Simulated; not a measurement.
# G0W0 on several functionals: CuCl (Nantokite), part 2 of 2

One-shot GW is not self-consistent; how far does the start matter for CuCl (Nantokite)?

G0W0 on several functionals, plane waves, PAW. Known limits of the many-body steps: not at the basis limit; d shell near the gap, gap tends to lie low; coarse k mesh.

So far. Step 2 (G0W0 on PBE): The gap on the mesh goes from 0.54 eV to 1.66 eV, a correction of +1.12 eV. The program marks an edge row as in doubt. Between the two edge states, bare exchange in place of the xc potential would open the gap by 12.10 eV, and correlation takes back 10.98 eV.

The database entry behind the starting cell differs from later determinations by our own check (0.1 to 0.3 % short, probably kX units), so it need not match the best structure at ambient conditions.

In doubt: masses and optical values from hybrid runs of this build are listed as unsure (steps 3, 4), which bears on the screening that GW takes from such a start; one-shot GW on d or f shells is unsure, so the values of those runs are not to be relied on.

## (3) G0W0 on HSE06

The same correction from a different start measures what one shot leaves open.

This step: G0W0 on HSE06, plane waves, PAW; PAW set soft_1.

Input file input.yaml:

```yaml
crystal:
  lattice:
    - [0.0, 2.70285, 2.70285]
    - [2.70285, 0.0, 2.70285]
    - [2.70285, 2.70285, 0.0]
  atoms:
    - { symbol: Cu, position: [0.0, 0.0, 0.0] }
    - { symbol: Cl, position: [0.25, 0.25, 0.25] }
kpoints:
  mp_grid: { grid: [6, 6, 6] }
hamiltonian:
  xc: hse06
  pseudopotentials: { kind: paw, paw: { folder: soft_1 } }
scf:
  occupations: { method: fixed }
gw:
  n_empty_bands: 117
  ecut_chi: 120
  qp_bands: [v2, c2]
  qp_kpoints: band_edges
  screening: { model: contour_deformation }
```

Command:

```sh
$ dft run input.yaml --threads 3 --pin off --max-ram 92160MiB --backend cuda --events-out ev --progress --plain --runs-dir out --devices 1 --max-vram 13GiB
```

Numbers of over 12 decimals in the logs are rounded to 6 here.

Log:

```text
GPUs: using 1 of 1 available (devices: 1).
[...]
davidson cushion auto → on  (no smearing: the cushion is to keep the highest requested band from converging to the state above it; pin scf.eigensolver.cushion to override)
[...]
GPU FFT provider: cuFFT
GPU libraries: cuBLAS 13.8.2, cuFFT 12.4.0, cuSOLVER 12.3.4
Crystal: 2 atoms, lattice volume = 39.491 Å³
Basis set: ecut = 420 eV, 749 PW (Γ)
Bands: 17, of which v1, the nominal top of the filled ones, is band 13 counted from 1 (12 counted from 0)
Symmetry: 24 space group operations
[...]
k-points: 16 of 216 (time reversal used)
[...]
GPU buffer pool allocated for 19683 grid points (all kernels)
[...]
SCF iter   1: F=—  HF=-7706.255519 eV  |F-HF|=—  |Δ(HF+E_count)|=         —  Δρ=1.02e-1  dr2=3.36e0  ethr=1.00e-1  ⟨swp⟩=5.9  Hψ=877  notcnv=0
[...]
SCF iter   8: F=-7705.438584 eV  HF=-7705.438600 eV  |F-HF|=1.63e-5  |Δ(HF+E_count)|=   1.68e-5  Δρ=2.81e-4  dr2=2.18e-5  ethr=3.92e-7  ⟨swp⟩=3.0  Hψ=651  notcnv=0
SCF 1 stopped early in 8 iterations: F = -7705.438584 eV  dr2 = 2.18e-5
[...]
GPU FFT provider: cuFFT
GPU libraries: cuBLAS 13.8.2, cuFFT 12.4.0, cuSOLVER 12.3.4
[...]
GPU buffer pool allocated for 19683 grid points (all kernels)
[...]
Free energy (F): -7705.535525 eV
Frozen-core exchange: fock
[...]
Internal energy: -7705.535525 eV  (E = F + TS)
E sigma→0 (E₀):  -7705.535525 eV
Fermi energy:    6.007589 eV
[...]
--- Band table (eV; the first three rows and the last of 16) ---
  k-point 0: bands = [... 9 lower, 4.1631, 6.0076, 6.0076, 6.0076, 8.3699, 14.6432]
  k-point 1: bands = [... 9 lower, 4.1514, 5.3991, 5.8545, 5.8545, 9.3645, 14.1207]
  k-point 2: bands = [... 9 lower, 4.1796, 4.6108, 5.5299, 5.5299, 10.5817, 14.1232]
  k-point 15: bands = [... 9 lower, 4.1156, 4.3578, 4.5490, 4.9300, 12.1307, 13.1114]
  guard bands above this table: 2 of the run's 17 bands. The solve was not asked for them (output.publish_guard_bands: true or output.eigenvalues: true publishes all)
[...]
0    12      6.0076   -40.5715     5.7922   -34.9027  0.7632     6.1308     6.1311  root
     0    13      6.0076   -40.5715     5.7922   -34.9027  0.7632     6.1308     6.1311  root
     0    14      8.3699    -6.8449    -3.7311   -10.8416  0.8424     8.6361     8.6355  root
     0    15     14.6432    -6.2413    -4.1828   -10.9334  0.8241    15.1557    15.1525  root
     1    12      5.8545   -40.7613     5.9067   -34.9784  0.7610     5.9781     5.9784  root
     1    13      5.8545   -40.7613     5.9067   -34.9784  0.7610     5.9781     5.9784  root
     1    14      9.3645    -7.5270    -3.7498   -11.5920  0.8367     9.6806     9.6797  root
     1    15     14.1207    -6.4133    -4.1293   -11.0103  0.8257    14.5910    14.5884  root
[...]
14    12      4.6800   -44.6192     7.2507   -37.6042  0.7346     4.9149     4.9158  root
    14    13      5.0671   -43.1772     6.7746   -36.5835  0.7450     5.2475     5.2480  root
    14    14     12.8350    -8.3206    -4.3339   -13.2312  0.8176    13.4160    13.4116  root
    14    15     12.9938    -8.8073    -3.4304   -12.6317  0.8252    13.3896    13.3878  root
```

It took 40 s on 1 × NVIDIA H100 80GB HBM3 (shared by 6 runs) with 3 threads of AMD EPYC 7R13 (Zen 3), shared host; peak memory 1.3 GiB.

Numbers from this step:

```yaml
bands_summed: 130
rpa_eps_infinity_on_this_mesh_eigenvalues: 3.339, 3.339, 3.339
plane_waves_in_the_screening_matrix: 113
q_points_in_the_mesh: 216
g0w0_gap_on_the_mesh: 2.504 eV
k_of_the_valence_top: 0, 0, 0
k_of_the_conduction_bottom: 0, 0, 0
starting_gap_on_the_mesh: 2.362 eV
z_at_the_valence_top: 0.7632
z_at_the_conduction_bottom: 0.8424
least_direct_g0w0_gap_on_the_computed_points: 2.504 eV
```

Against the run with 6×6×6 mesh, 117 empty bands, screening to 120 eV, PAW set soft_1 files on PBE, the gap moves by +0.85 eV, while the start moved by +1.82 eV.

## (4) G0W0 on PBE0

This step: G0W0 on PBE0, plane waves, PAW; PAW set soft_1.

Changes to input.yaml since step 3:

```diff
@@ -11,3 +11,3 @@
 hamiltonian:
-  xc: hse06
+  xc: pbe0
   pseudopotentials: { kind: paw, paw: { folder: soft_1 } }
```

Log:

```text
GPUs: using 1 of 1 available (devices: 1).
[...]
GPU FFT provider: cuFFT
GPU libraries: cuBLAS 13.8.2, cuFFT 12.4.0, cuSOLVER 12.3.4
Crystal: 2 atoms, lattice volume = 39.491 Å³
Basis set: ecut = 420 eV, 749 PW (Γ)
Bands: 17, of which v1, the nominal top of the filled ones, is band 13 counted from 1 (12 counted from 0)
Symmetry: 24 space group operations
[...]
k-points: 16 of 216 (time reversal used)
[...]
1    14      9.6912    -7.4877    -3.6575   -11.2305  0.8476     9.7766     9.7766  root
     1    15     14.4782    -6.4066    -4.0017   -10.6438  0.8381    14.7142    14.7137  root
[...]
14    12      4.2573   -44.5982     7.0511   -37.9764  0.7508     4.6842     4.6866  root
    14    13      4.6513   -43.1211     6.5804   -36.9211  0.7605     5.0299     5.0317  root
    14    14     13.2000    -8.2964    -4.1987   -12.8336  0.8309    13.5395    13.5385  root
    14    15     13.3385    -8.8096    -3.3136   -12.2826  0.8381    13.4981    13.4979  root
[key lines of the parts left out:]
Free energy (F): -7705.849235 eV
Fermi energy:    5.606791 eV
```

Wall time 29 s (1 × NVIDIA H100 80GB HBM3 (shared by 6 runs) with 3 threads); peak memory 1.3 GiB.

Numbers from this step:

```
bands summed                                 : 130
RPA ε∞ on this mesh (eigenvalues)            : 3.140, 3.140, 3.140
plane waves in the screening matrix          : 113
G0W0 gap on the mesh                         : 2.786 eV
k of the valence top                         : 0, 0, 0
k of the conduction bottom                   : 0, 0, 0
starting gap on the mesh                     : 3.075 eV
least direct G0W0 gap on the computed points : 2.786 eV
```

Against the run with 6×6×6 mesh, 117 empty bands, screening to 120 eV, PAW set soft_1 files on HSE06, the gap moves by +0.28 eV, while the start moved by +0.71 eV.

## (5) Side by side

All on the 6×6×6 mesh with 117 empty bands and screening to 120 eV. Times are wall times on 1 × NVIDIA H100 80GB HBM3 (shared by 6 runs) with 3 threads of AMD EPYC 7R13 (Zen 3), shared host, good to a factor of about two.

```tsv
start	starting gap (eV)	shift (eV)	G0W0 gap (eV)	RPA ε∞ (harmonic mean)	Z (valence, conduction)	time
PBE	0.54	+1.12	1.66	7.18	0.65, 0.73	20 s
HSE06	2.36	+0.14	2.50	3.34	0.76, 0.84	40 s
PBE0	3.08	−0.29	2.79	3.14	0.78, 0.85	29 s
```

How the two edges are built up, in eV (the quasiparticle level is the starting level plus Σx plus Σc less Vxc):

```tsv
run	edge	start	Σx	Σc	Vxc	Z	QP
PBE	valence top	7.29	-42.01	6.95	-34.21	0.65	6.46
PBE	conduction bottom	7.84	-7.45	-4.03	-11.76	0.73	8.11
HSE06	valence top	6.01	-40.57	5.79	-34.90	0.76	6.13
HSE06	conduction bottom	8.37	-6.84	-3.73	-10.84	0.84	8.64
PBE0	valence top	5.61	-40.48	5.62	-35.20	0.78	5.94
PBE0	conduction bottom	8.68	-6.84	-3.64	-10.52	0.85	8.73
```

For a hybrid start, Vxc holds its share of exact exchange.

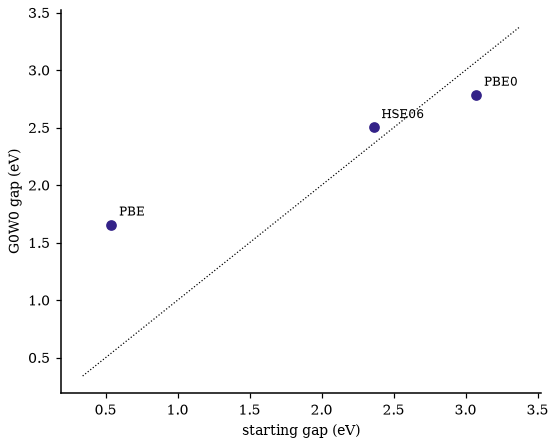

G0W0 gap against starting gap; on the dotted line the correction would vanish.

## (6) Results

| Quantity | Value |
| --- | --- |
| G0W0@PBE | 1.66 eV (start 0.54 eV) |
| G0W0@HSE06 | 2.50 eV (start 2.36 eV) |
| G0W0@PBE0 | 2.79 eV (start 3.08 eV) |
| known limits | not at the basis limit; d shell near the gap, gap tends to lie low; coarse k mesh |

In words: The starting gaps span 2.53 eV and the G0W0 gaps 1.13 eV. Between PBE and PBE0, 1.13 eV of the 2.53 eV survives, 45 %. PBE0 screens less than PBE (ε∞ 3.14 against 7.18). Of the 1.13 eV by which its G0W0 gap is higher, the correlation part gives +1.73 eV, and exchange with the one-particle terms, which follow the orbitals, −0.60 eV. On PBE0 the correction is negative: that start lies above its own G0W0 value. The smallest correction, +0.14 eV, is on HSE06, the start nearest to reproducing itself. Bands and cutoff are finite, so the gap is not at the basis limit. The miss can reach some tenths of an eV and take either sign; the mesh is an error of its own. The 6×6×6 mesh is coarse for this cell (its supercell is 23 Å along the shortest edge). The RPA ε∞ on it, from the PBE start, is 7.18; such meshes misread the long-range screening, most where the gap is narrow. A d shell, filled or nearly so, lies near the gap. One-shot GW converges very slowly in bands there, not always from below, and on a semilocal start the gap tends to come out low; starts rich in exact exchange can overshoot instead. The program marks a band-edge row as in doubt, so the gap is less sure than its digits.

[Paths, hosts, dates, memory and timing lines, banners, echoed tables and standing remarks are left out of the program output.]

[Logs are printed without paths, hosts, clocks, repeated set-up lines and the standing remarks that a program may print on its own settings, such as how far it seeks lower states.]

[Runs of the session that timed out or met a known fault of the program may be left out.]

[Cells called generated may have been cut or substituted from an entry of the Crystallography Open Database or the Materials Project.]

[Hosts, paths, dates, database ids (printed as entryN), source tags and the programs' standing remarks are cut or masked in the printed files.]
